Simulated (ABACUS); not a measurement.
Band-structure run of PbTe (part 1 of 2)

PbTe (Fm-3m, 2 atoms in the cell), computed with Kohn-Sham DFT of a periodic cell, LDA, PseudoDojo NC SR 0.4.1 LDA stringent, no spin polarisation (ABACUS 3.10.1).

The structure derives from an entry of the Crystallography Open Database.

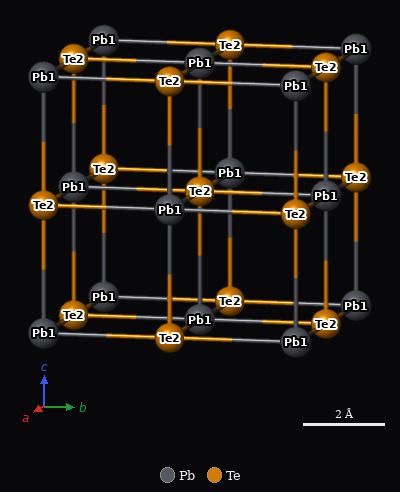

The input geometry (ball-and-stick view of the cell 4 times as large as that of the calculation, set on its symmetry axes, seen slightly off an axis; atoms are numbered from 1 in the order of the input).

Input:
```
INPUT_PARAMETERS
suffix              TePb
calculation         scf
basis_type          lcao
pseudo_dir          ./
orbital_dir         ./
symmetry            1
dft_functional      pz
ecutwfc             103
pseudo_rcut         7
nspin               1
nbands              34
ks_solver           genelpa
smearing_method     fd
smearing_sigma      0.00367493
scf_thr             1e-07
scf_nmax            100
mixing_type         broyden
mixing_beta         0.7
cal_force           1
cal_stress          1
out_mul             1
out_chg             1
```

File STRU:
```
ATOMIC_SPECIES
Pb 207.2000 Pb.upf
Te 127.6000 Te.upf

NUMERICAL_ORBITAL
Pb_confined-atom_8au_3s3p2d.orb
Te_confined-atom_8au_3s3p2d.orb

LATTICE_CONSTANT
8.6347709725

LATTICE_VECTORS
0.0000000000 0.7071067812 0.7071067812
0.7071067812 0.0000000000 0.7071067812
0.7071067812 0.7071067812 0.0000000000

ATOMIC_POSITIONS
Cartesian

Pb
0.0
1
0.0000000000 0.0000000000 0.0000000000 1 1 1

Te
0.0
1
0.7071067812 0.7071067812 0.7071067812 1 1 1
```

File KPT:
```
K_POINTS
0
Gamma
6 6 6 0 0 0
```

Machine: 4 threads of Intel Xeon @ 3.00GHz (Skylake/Cascade Lake), 12 GiB of memory available, shared host.

Run as:
```bash
OMP_NUM_THREADS=1 mpirun -np 4 abacus > log
```

What the program printed:
```
ABACUS v3.10.1

               Atomic-orbital Based Ab-initio Computation at UStc

 ------------------------------------------------------------------------------------

 READING GENERAL INFORMATION
                           global_out_dir = OUT.TePb/
                           global_in_card = INPUT
                               pseudo_dir = ./
                              orbital_dir = ./
                                    DSIZE = 4
                                    GSIZE = 1

 READING UNITCELL INFORMATION
                                    ntype = 2
                  lattice constant (Bohr) = 8.63477
              lattice constant (Angstrom) = 4.56932

 READING ATOM TYPE 1
                               atom label = Pb
                      L=0, number of zeta = 3
                      L=1, number of zeta = 3
                      L=2, number of zeta = 2
             number of atom for this type = 1

 READING ATOM TYPE 2
                               atom label = Te
                      L=0, number of zeta = 3
                      L=1, number of zeta = 3
                      L=2, number of zeta = 2
             number of atom for this type = 1

                        TOTAL ATOM NUMBER = 2
CARTESIAN COORDINATES ( UNIT =       8.634770972500 Bohr ).
    atom                   x                   y                   z     mag                  vx                  vy                  vz
tauc_Pb1            0.0000000000        0.0000000000        0.0000000000  0.0000        0.0000000000        0.0000000000        0.0000000000
tauc_Te1            0.7071067812        0.7071067812        0.7071067812  0.0000        0.0000000000        0.0000000000        0.0000000000

                          Volume (Bohr^3) = 455.237
                             Volume (A^3) = 67.4591

 Lattice vectors: (Cartesian coordinate: in unit of a_0)
                   +0           +0.707107           +0.707107
            +0.707107                  +0           +0.707107
            +0.707107           +0.707107                  +0
 Reciprocal vectors: (Cartesian coordinate: in unit of 2 pi/a_0)
            -0.707107           +0.707107           +0.707107
            +0.707107           -0.707107           +0.707107
            +0.707107           +0.707107           -0.707107
 The esolver type has been set to : ksdft_lcao

                PAO radial cut off (Bohr) = 7

 Read in pseudopotential file is Pb.upf
                     pseudopotential type = NC
          exchange-correlation functional = SLAPWNOGXNOGC
                 nonlocal core correction = 1
                        valence electrons = 22
                                     lmax = 2
                           number of zeta = 5
                     number of projectors = 6
                           L of projector = 0
                           L of projector = 0
                           L of projector = 1
                           L of projector = 1
                           L of projector = 2
                           L of projector = 2
 XC functional updated to : pz
          exchange-correlation functional = PZ
                PAO radial cut off (Bohr) = 7

 Read in pseudopotential file is Te.upf
                     pseudopotential type = NC
          exchange-correlation functional = SLAPWNOGXNOGC
                 nonlocal core correction = 1
                        valence electrons = 24
                                     lmax = 2
                           number of zeta = 5
                     number of projectors = 6
                           L of projector = 0
                           L of projector = 0
                           L of projector = 1
                           L of projector = 1
                           L of projector = 2
                           L of projector = 2
 XC functional updated to : pz
          exchange-correlation functional = PZ
     initial pseudo atomic orbital number = 26

 SETUP THE ELECTRONS NUMBER
            electron number of element Pb = 22
      total electron number of element Pb = 22
            electron number of element Te = 24
      total electron number of element Te = 24
            AUTOSET number of electrons:  = 46
                           occupied bands = 23
                                   NLOCAL = 44
                                   NBANDS = 34
                                   NBANDS = 34
                                   NLOCAL = 44

%%%%%%%%%%%%%%%%%%%%%%%%%%%%%%%%%%%%%%%%%%%%%%%%%%%%%%%%%%%%%%%%%%%%%%%%%%%%%%%%%%%%%%%%%%%%%%%%%%%%%%%%%%
 Warning: the number of valence electrons in pseudopotential > 4 for Pb: [Xe] 4f14 5d10 6s2 6p2
 Warning: the number of valence electrons in pseudopotential > 6 for Te: [Kr] 4d10 5s2 5p4
 Pseudopotentials with additional electrons can yield (more) accurate outcomes, but may be less efficient.
 If you're confident that your chosen pseudopotential is appropriate, you can safely ignore this warning.
%%%%%%%%%%%%%%%%%%%%%%%%%%%%%%%%%%%%%%%%%%%%%%%%%%%%%%%%%%%%%%%%%%%%%%%%%%%%%%%%%%%%%%%%%%%%%%%%%%%%%%%%%%

 SETUP THE PLANE WAVE BASIS
 energy cutoff for charge/potential (unit:Ry) = 412
            fft grid for charge/potential = [ 60, 60, 60 ]
                        fft grid division = [ 3, 3, 3 ]
        big fft grid for charge/potential = [ 20, 20, 20 ]
                                     nbxx = 2000
                                     nrxx = 54000

 SETUP PLANE WAVES FOR CHARGE/POTENTIAL
                    number of plane waves = 64431
                         number of sticks = 2107

 PARALLEL PW FOR CHARGE/POTENTIAL
     PROC   COLUMNS(POT)             PW
        1            527          16110
        2            527          16108
        3            526          16105
        4            527          16108
 --------------- sum -------------------
        4           2107          64431
                            number of |g| = 521
                                  max |g| = 778
                                  min |g| = 1.5

----------- Double Check Mixing Parameters Begin ------------
mixing_type: broyden
mixing_beta: 0.7
mixing_gg0: 1
mixing_gg0_min: 0.1
mixing_ndim: 8
----------- Double Check Mixing Parameters End ------------

 LATTICE VECTORS: (CARTESIAN COORDINATE: IN UNIT OF A0)
                   +0           +0.707107           +0.707107
            +0.707107                  +0           +0.707107
            +0.707107           +0.707107                  +0
                       right hand lattice = 1
                                   NORM_A = 1
                                   NORM_B = 1
                                   NORM_C = 1
                           ALPHA (DEGREE) = 60
                           BETA  (DEGREE) = 60
                           GAMMA (DEGREE) = 60

 The lattice vectors have been changed (STRU_SIMPLE.cif)

(for optimal symmetric configuration:)
                             BRAVAIS TYPE = 3
                     BRAVAIS LATTICE NAME = 03. Cubic F (face-centered)
                                    ibrav = 3
                                    IBRAV = 3
                                  BRAVAIS = FACE CENTERED CUBIC
                       LATTICE CONSTANT A = 1.41421
Original cell was already a primitive cell.
                        ROTATION MATRICES = 48
              PURE POINT GROUP OPERATIONS = 48
                   SPACE GROUP OPERATIONS = 48
                              POINT GROUP = O_h
               POINT GROUP IN SPACE GROUP = O_h

 SETUP K-POINTS
                                    nspin = 1
                   Input type of k points = Monkhorst-Pack(Gamma)
                                   nkstot = 216
                       right hand lattice = 1
(for reciprocal lattice: )
                             BRAVAIS TYPE = 2
                     BRAVAIS LATTICE NAME = 02. Cubic I (body-centered)
                                    ibrav = 2
                       right hand lattice = 1
(for k-lattice: )
                             BRAVAIS TYPE = 2
                     BRAVAIS LATTICE NAME = 02. Cubic I (body-centered)
                                    ibrav = 2
                       right hand lattice = 1
                        ROTATION MATRICES = 48
                               nkstot_ibz = 16
K-POINTS REDUCTION ACCORDING TO SYMMETRY
     IBZ    DIRECT_X    DIRECT_Y    DIRECT_Z  WEIGHT  ibz2bz
       1  0.00000000  0.00000000  0.00000000  0.0046       0
       2  0.16666667  0.16666667  0.16666667  0.0370       1
       3  0.33333333  0.33333333  0.33333333  0.0370       2
       4  0.50000000  0.50000000  0.50000000  0.0185       3
       5  0.16666667  0.16666667  0.00000000  0.0278       7
       6  0.33333333  0.33333333  0.16666667  0.1111       8
       7  0.50000000  0.50000000  0.33333333  0.1111       9
       8  0.50000000  0.33333333  0.33333333  0.1111      10
       9  0.33333333  0.16666667  0.16666667  0.0556      11
      10  0.33333333  0.33333333  0.00000000  0.0278      14
      11  0.50000000  0.50000000  0.16666667  0.1111      15
      12 -0.33333333  0.33333333  0.33333333  0.0556      16
      13  0.50000000  0.50000000  0.00000000  0.0139      21
      14  0.50000000  0.33333333  0.16666667  0.1111      51
      15  0.50000000  0.33333333 -0.33333333  0.1111      52
      16  0.50000000  0.33333333 -0.16666667  0.0556      58

                               nkstot now = 16
[... K-POINTS DIRECT COORDINATES: 16 rows ...]

           k-point number in this process = 16
       minimum distributed K point number = 16
[... stars of the k points ...]

[... K-POINTS CARTESIAN COORDINATES: 16 rows ...]

[... K-POINTS DIRECT COORDINATES: 16 rows ...]

 SETUP PLANE WAVES FOR WAVE FUNCTIONS
     energy cutoff for wavefunc (unit:Ry) = 103
              fft grid for wave functions = [ 60, 60, 60 ]
                    number of plane waves = 9721
                         number of sticks = 595

 PARALLEL PW FOR WAVE FUNCTIONS
     PROC   COLUMNS(POT)             PW
        1            148           2429
        2            149           2430
        3            149           2431
        4            149           2431
 --------------- sum -------------------
        4            595           9721

 SET NONLOCAL PSEUDOPOTENTIAL PROJECTORS
 SET NONLOCAL PSEUDOPOTENTIAL PROJECTORS
 max number of nonlocal projetors among all species is 6

 -------------------------------------------
 SELF-CONSISTENT
 -------------------------------------------

 SETUP SEARCHING RADIUS FOR PROGRAM TO SEARCH ADJACENT ATOMS
                  longest orb rcut (Bohr) = 8
   longest nonlocal projector rcut (Bohr) = 1.54
                     search radius (Bohr) = 19.1
              searching radius is (Bohr)) = 19.1
         searching radius unit is (Bohr)) = 8.63
                         PeriodicBoundary = 1
                        Radius(unit:lat0) = 2.21
                                   glayer = [ 4, 4, 4 ]
                             glayer_minus = [ 3, 3, 3 ]

Find the coordinate range of the input atom(unit:lat0).
                                  min_tau = [ -4.24, -4.24, -4.24 ]
                                  max_tau = [ 4.95, 4.95, 4.95 ]
                                BoxNumber = [ 7, 7, 7 ]

 SETUP EXTENDED REAL SPACE GRID FOR GRID INTEGRATION
                          real space grid = [ 60, 60, 60 ]
                 big cell numbers in grid = [ 20, 20, 20 ]
             meshcell numbers in big cell = [ 3, 3, 3 ]
                        extended fft grid = [ 23, 23, 23 ]
                dimension of extened grid = [ 67, 67, 67 ]
                            UnitCellTotal = 125
              Atom number in sub-FFT-grid = 2
    Local orbitals number in sub-FFT-grid = 44
                                ParaV.nnr = 22506
                                 init_chg = atomic

 LCAO ALGORITHM --------------- ION=   1  ELEC=   1--------------------------------

 Density error is 0.0206645297655
----------------------------------------------------------
     Energy           Rydberg                 eV
----------------------------------------------------------
 E_KohnSham     -981.3439498616      -13351.8694159436
 E_Harris       -980.8302978248      -13344.8808214541
 E_Fermi        0.7775129409         10.5786062648
----------------------------------------------------------

 LCAO ALGORITHM --------------- ION=   1  ELEC=   2--------------------------------

 Density error is 0.00567675548519
----------------------------------------------------------
     Energy           Rydberg                 eV
----------------------------------------------------------
 E_KohnSham     -981.3530452049      -13351.9931644386
 E_Harris       -982.1339320051      -13362.6176744146
 E_Fermi        0.7817575319         10.6363568884
----------------------------------------------------------

 LCAO ALGORITHM --------------- ION=   1  ELEC=   3--------------------------------

 Density error is 0.00229378944976
----------------------------------------------------------
     Energy           Rydberg                 eV
----------------------------------------------------------
 E_KohnSham     -981.3539359842      -13352.0052841125
 E_Harris       -981.3347185101      -13351.7438169635
 E_Fermi        0.7793327752         10.6033663806
----------------------------------------------------------

 LCAO ALGORITHM --------------- ION=   1  ELEC=   4--------------------------------

 Density error is 0.000146871456278
----------------------------------------------------------
     Energy           Rydberg                 eV
----------------------------------------------------------
 E_KohnSham     -981.3539575812      -13352.0055779545
 E_Harris       -981.3438720833      -13351.8683577166
 E_Fermi        0.7794344052         10.6047491285
----------------------------------------------------------
```
